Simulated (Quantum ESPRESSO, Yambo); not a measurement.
# Quasiparticle gap of ZrS2 (P-3m1) in Yambo, part 3 of 3

Wanted: ground state, empty states, screening and self-energy for ZrS2 (P-3m1).

Quantum ESPRESSO 7.5 and Yambo 5.3.0; PBE and many-body steps on it, plane waves. Known limits of the many-body steps: not at the basis limit; no spin-orbit coupling.

So far. Step 3 (Bands along the symmetry lines): The gap is 1.023 eV, −0.046 eV from the run before at this level. Step 4 (Empty states on the mesh, 6×6×4 mesh, 98 bands): On this mesh the gap is 1.069 eV.

### 6. Screening and self-energy, 6×6×4 mesh, 98 bands, screening to 108.8 eV

G0W0 replaces the xc potential by the self-energy, built once from these orbitals. Only a window of levels is corrected, while the sums run over the empty bands that the input names.

This step: G0W0 on PBE, plane waves, norm-conserving pseudopotentials.

The input, gw1.in:

```
HF_and_locXC
gw0
dyson
ppa
em1d
rim_cut
RandQpts= 1000000
RandGvec= 1 RL
EXXRLvcs= 58 Ry
VXCRLvcs= 232 Ry
Chimod= "HARTREE"
% BndsRnXp
 1 | 98 |
%
NGsBlkXp= 8 Ry
% LongDrXp
 1 | 1 | 1 |
%
% GbndRnge
 1 | 98 |
%
DysSolver= "n"
ExtendOut
PPAPntXp= 27.21138 eV
% QPkrange
 1 | 1 | 11 | 14 |
 12 | 12 | 11 | 14 |
%
```

Command:

```bash
OMP_NUM_THREADS=1 mpirun -n 4 yambo -F gw1.in -J gw1 -C gw1 > gw1.log
```

The program printed:

```text
 Yambo, version 5.3.0

 [02] CORE Variables Setup
 =========================

  [... cell, symmetries and grids as in the set-up ...]

  [02.05] Energies & Occupations
  ==============================

  [X] === General ===
  [X] Electronic Temperature                        :  0.000000  0.000000 [eV K]
  [X] Bosonic    Temperature                        :  0.000000  0.000000 [eV K]
  [X] Finite Temperature mode                       : no
  [X] El. density                                   :  0.33666E+24 [cm-3]
  [X] Fermi Level                                   :  6.440968 [eV]

  [X] === Gaps and Widths ===
  [X] Conduction Band Min                           :  1.069428 [eV]
  [X] Valence Band Max                              :  0.000000 [eV]
  [X] Filled Bands                                  :  12
  [X] Empty Bands                                   :   13   98
  [X] Direct Gap                                    :  1.627830 [eV]
  [X] Direct Gap localized at k                     :  1
  [X] Indirect Gap                                  :  1.069428 [eV]
  [X] Indirect Gap between kpts                     :   1  12
  [X] Last valence band width                       :  1.702108 [eV]
  [X] 1st conduction band width                     :  1.263477 [eV]

 [03] Transferred momenta grid and indexing
 ==========================================

 IBZ Q-points                                      :  24
 BZ  Q-points                                      :  144

 K/Q-points units:
 rlu = crystal or reduced units; cc = cartesian coordinates; iku = interal k-units

 Q [ 1]         [rlu]:  0.000000  0.000000  0.000000
 Q [ 2]         [rlu]:  0.000000  0.000000  0.250000
 Q [ 3]         [rlu]:  0.000000  0.000000 -0.500000
 Q [ 4]         [rlu]: -0.94945E-18  0.16667       0.0000
 Q [ 5]         [rlu]: -0.94945E-18  0.16667      0.25000
 Q [ 6]         [rlu]: -0.94945E-18  0.16667     -0.50000
 Q [ 7]         [rlu]: -0.18989E-17  0.33333       0.0000
 Q [ 8]         [rlu]: -0.18989E-17  0.33333      0.25000
 Q [ 9]         [rlu]: -0.18989E-17  0.33333     -0.50000
 Q [10]         [rlu]:  0.28483E-17 -0.50000       0.0000
     [... 12 further rows ...]
 Q [23]         [rlu]: -0.18989E-17  0.33333     -0.25000
 Q [24]         [rlu]: -0.166667  0.500000 -0.250000

 [04] Coloumb potential Random Integration (RIM)
 ===============================================

  [04.01] RIM initialization
  ==========================

  * Diagonal components only detected *

  8 x (sBL volume)        :  0.028645 [a.u.]
  sBZ random points       :  1000000
  Points outside the sBZ  :   7980387
  RL volume               :  0.515608 [a.u.]
  Integrated volume       :  0.516875 [a.u.]

  [04.02] RIM integrals
  =====================

  Gamma point sphere radius             :  0.055501 [a.u.]
  Points outside the sphere             :   800066
  [Int_sBZ(q=0) 1/q^2]*(Vol_sBZ)^(-1/3) =:  7.696735
                                 should be <:  7.795600

  Summary of Coulomb integrals for non-metallic bands |Q|[au] RIM/Bare

  Q [1] 0.100000E-4 0.987318 * Q [2] 0.137596 0.989928
  Q [4] 0.173344 1.086767 * Q [5] 0.221317 1.046913
  Q [22] 0.221317 1.047704 * Q [3] 0.275193 1.007135
  Q [13] 0.300241 1.031243 * Q [6] 0.325237 1.014072
  Q [14] 0.330269 1.023796 * Q [7] 0.346689 1.023817
  Q [23] 0.372996 1.019603 * Q [8] 0.372996 1.019297
  Q [15] 0.407279 1.013266 * Q [9] 0.442633 1.012208
  Q [16] 0.458626 1.014626 * Q [24] 0.478822 1.013115
  Q [17] 0.478822 1.012910 * Q [10] 0.520033 1.012294
  Q [18] 0.534854 1.009849 * Q [11] 0.537929 1.011170
  Q [12] 0.588359 1.009100 * Q [19] 0.600483 1.009522
  Q [20] 0.616046 1.008866 * Q [21] 0.660538 1.007649

 [05] Dipoles
 ============

  [05.01] Setup: observables and procedures
  =========================================

  [WARNING] [x,Vnl] slows the Dipoles computation. To neglect it rename the ns.kb_pp file

 [06] Dynamic Dielectric Matrix (PPA)
 ====================================

 [WR./gw1//ndb.pp]---------------------------------------------------------------
  Brillouin Zone Q/K grids (IBZ/BZ)                :   24  144   24  144
  RL vectors                                       :   4559 [WF]
  Coulomb cutoff potential                         : none
  Electronic Temperature                           :  0.000000 [K]
  Bosonic    Temperature                           :  0.000000 [K]
  PPA    diel. fun.  energies                      : Perdew, Burke & Ernzerhof(X)+Perdew, Burke & Ernzerhof(C)
  wavefunctions                                    : Perdew, Burke & Ernzerhof(X)+Perdew, Burke & Ernzerhof(C)
  Global Gauge                                     : length
  X matrix size                                    :  197
  X band range                                     :    1   98
  X e/h energy range                               : -1.000000 -1.000000 [eV]
  X Time ordering                                  : R
  X Hxc Kernel                                     : HARTREE
  X Drude frequency                                :  0.000000  0.000000
  X poles                                          :  100.0000 [o/o]
  RL vectors in the sum                            :   4559
  [r,Vnl] included                                 : yes
  Field direction                                  :  0.577350E-5  0.577350E-5  0.577350E-5
  BZ energy Double Grid                            : no
  BZ energy DbGd points                            : 0
  BZ Q point size factor                           : -1.000000
  X Optical Averaged directions                    : none

 [07] Local Exchange-Correlation + Non-Local Fock
 ================================================

 [VXC] Plane waves :  28651
 [EXS] Plane waves :   3657

 QP @ state[ 1 ] K range:  1  1
 QP @ state[ 1 ] b range:  11  14
 QP @ state[ 2 ] K range:  12  12
 QP @ state[ 2 ] b range:  11  14

 [xc] Functional : Perdew, Burke & Ernzerhof(X)+Perdew, Burke & Ernzerhof(C)
 [xc] LIBXC used to calculate xc functional
  PP Number of Atomic Species                      :  2
  NLCC RL compoments                               :  28651
  PP Number of Atomic Species                      :  2
  NLCC RL compoments                               :  28651

 [xc] E_xc :  -10.44509 [Ha]
      E_xc :  -20.89019 [Ry]

  Local XC kind (lXC) : Perdew, Burke & Ernzerhof(X)+Perdew, Burke & Ernzerhof(C)
  Non-Local XC kind (nlXC) : Hartree-Fock

  Corrections @ K [1] :  [eV]
 <11|nlXC|11> = -15.89456 -0.17884E-17 <11|lXC|11> = -13.58302  0.000000
 <12|nlXC|12> = -15.71203 -0.98782E-17 <12|lXC|12> = -13.26534  0.75527E-15
 <13|nlXC|13> = -8.614240 -0.17186E-17 <13|lXC|13> = -14.00739  0.000000
 <14|nlXC|14> = -8.614481  0.82019E-18 <14|lXC|14> = -14.00739  0.000000

  Corrections @ K [12] :  [eV]
 <11|nlXC|11> = -16.12297 -0.52621E-17 <11|lXC|11> = -13.27497  0.000000
 <12|nlXC|12> = -15.89191 -0.33458E-17 <12|lXC|12> = -13.09701  0.000000
 <13|nlXC|13> = -8.304711 -0.98076E-18 <13|lXC|13> = -12.90075  0.000000
 <14|nlXC|14> = -8.705117 -0.84903E-18 <14|lXC|14> = -15.29715  0.000000

 [08] Dyson equation: Newton solver
 ==================================

  [08.01] G0W0 (W PPA)
  ====================

  [  GW  ] Bands range     :    1   98
  [GW/PPA] G damping       :  0.100000 [eV]

  QP @ state[ 1 ] K range:  1  1
  QP @ state[ 1 ] b range:  11  14
  QP @ state[ 2 ] K range:  12  12
  QP @ state[ 2 ] b range:  11  14

   Sc/G bands                                       :    1   98
   Sc/G damping                                     :  0.100000 ev
   Sc bands terminator                              : no
   Sx RL components                                 :   3657

   QP @ state[ 1 ] K range                          :  1  1
   QP @ state[ 1 ] b range                          :  11  14
   QP @ state[ 2 ] K range                          :  12  12
   QP @ state[ 2 ] b range                          :  11  14
   GF energies kind                                 : Perdew, Burke & Ernzerhof(X)+Perdew, Burke & Ernzerhof(C)
   GF WF`s kind                                     : Perdew, Burke & Ernzerhof(X)+Perdew, Burke & Ernzerhof(C)
   Xs energies kind                                 : Perdew, Burke & Ernzerhof(X)+Perdew, Burke & Ernzerhof(C)
   Xs WF`s kind                                     : Perdew, Burke & Ernzerhof(X)+Perdew, Burke & Ernzerhof(C)

 [11] Game Over & Game summary
```

Numbers from this step:

```yaml
g0w0_gap_on_the_points_computed: 2.116 eV
starting_gap_on_the_mesh: 1.069 eV
k_of_the_valence_top: 0, 0, 0
k_of_the_conduction_bottom: 0, -0.5, -0.5
least_direct_g0w0_gap_on_the_computed_points: 2.878 eV
z_at_the_valence_top: 0.7742
z_at_the_conduction_bottom: 0.7903
```

The gap on the mesh goes from 1.07 eV to 2.12 eV, a correction of +1.05 eV.

Limits: finite bands, cutoff and mesh; no spin-orbit coupling. v1 is the top filled band, c1 the lowest empty one. The levels before and after the correction (eV, zero at the valence-band top of each column):

```
           conduction bottom  valence top
Kohn-Sham               1.07         0.00
     G0W0               2.12         0.00
```

```
                      level  energy (eV)
Kohn-Sham              Γ v2       -0.042
Kohn-Sham              Γ v1        0.000
Kohn-Sham           Γ c1-c2        1.628
Kohn-Sham  (0 -0.5 -0.5) v2       -0.928
Kohn-Sham  (0 -0.5 -0.5) v1       -0.748
Kohn-Sham  (0 -0.5 -0.5) c1        1.069
Kohn-Sham  (0 -0.5 -0.5) c2        3.272
     G0W0              Γ v2       -0.017
     G0W0              Γ v1        0.000
     G0W0           Γ c1-c2        2.879
     G0W0  (0 -0.5 -0.5) v2       -0.990
     G0W0  (0 -0.5 -0.5) v1       -0.801
     G0W0  (0 -0.5 -0.5) c1        2.116
     G0W0  (0 -0.5 -0.5) c2        4.724
```

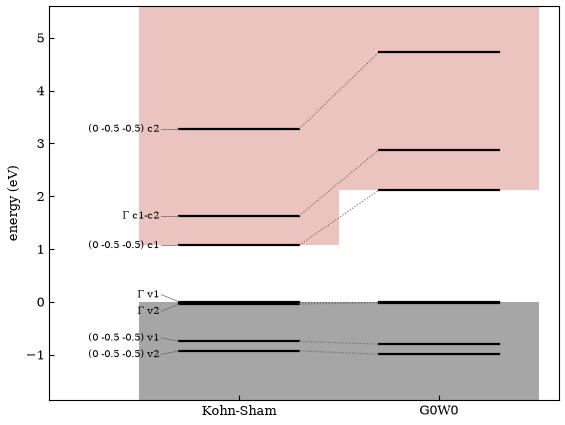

Levels before and after the correction. Shaded: valence and conduction bands.

### 7. Where the time went

Times are wall times on the hardware named with each run, good to a factor of about two.

```
                          step   time  memory (GiB)
                  ground state  6.2 s          0.29
bands along the symmetry lines  5.4 s          0.26
      empty states on the mesh   11 s          0.36
```

### 8. Outcome

```
PBE gap                              : 1.02 eV, indirect
G0W0 gap on the mesh                 : 2.12 eV
G0W0 gap over the zone (rigid shift) : 2.07 eV
GW settings                          : 6×6×4 mesh, 98 bands, screening to 108.8 eV, Godby-Needs plasmon pole
known limits                         : not at the basis limit; no spin-orbit coupling
```

What this shows: G0W0 moves the gap on the mesh from 1.07 eV to 2.12 eV (+1.05 eV), with Z of 0.77 and 0.79 at the edges. The mesh misses the band edges by 0.05 eV in all; a rigid shift gives 2.07 eV for the zone. Only 2 of the mesh's irreducible points were corrected, so a valley elsewhere could overtake. The dearest step here is «screening and self-energy». Against experiment, by G0W0@PBE: the gap of 2.07 eV lies +0.39 eV from the measured 1.68 eV (indirect, quoted 2022). The calculation has static nuclei and no excitons; a measured gap holds zero-point and thermal motion, which mostly lowers it. Bands and cutoff are finite, so the gap is not at the basis limit. The miss can reach some tenths of an eV and take either sign; the mesh is an error of its own. In the G0W0 run levels were corrected at 2 k points alone, so a gap called «on the mesh» is the least over those, and an edge elsewhere would be missed. The many-body steps are scalar-relativistic: spin-orbit coupling is not in them.

[Paths, hosts, dates, memory and timing lines, banners, echoed tables and standing remarks are left out of the program output.]

[Logs are printed without paths, hosts, clocks, repeated set-up lines and the standing remarks that a program may print on its own settings, such as how far it seeks lower states.]

[Runs of the session that timed out or met a known fault of the program may be left out.]

[Hosts, paths, dates, database ids (printed as entryN), source tags and the programs' standing remarks are cut or masked in the printed files.]
